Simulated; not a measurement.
# Nb: phonon widths from electron–phonon coupling

Nb (space group Im3̄m, No. 229), with a = 3.309 Å. Computed with PBE: phonons by linear response on 6 × 6 × 6 wavevectors and couplings interpolated to a 32 × 32 × 32 mesh, at the computed lattice constants. The area of each dot shows the half width of that phonon.

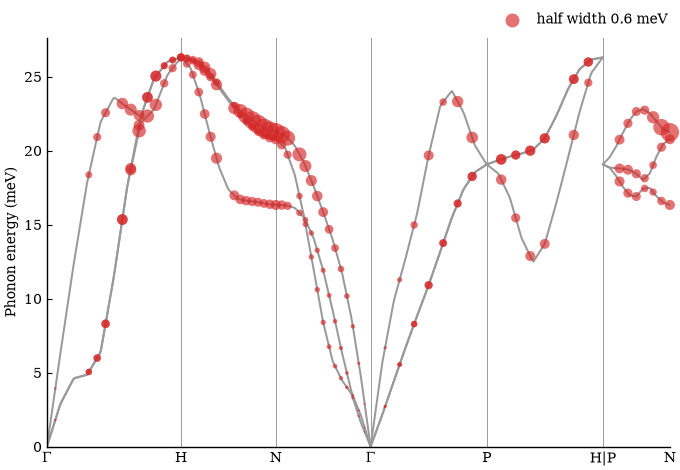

Phonons decay into electron–hole pairs, which gives them a width. The largest half width on these lines is 1.1 meV, for a phonon of 21.5 meV between N and H, about 12 % of the way from N. Dots stand at the 60 wavevectors for which widths are at hand; bare stretches of the lines say nothing on damping. Summed over the whole zone the coupling constant is λ = 1.40.

Run time: 17 min on 8 threads of Arm Neoverse V1, shared host (DFPT phonons and electron-phonon coupling, PBE, Nb, 1 atom, k-mesh 24×24×24, cutoff 420 eV, q-mesh 6×6×6, dense mesh 32×32×32).
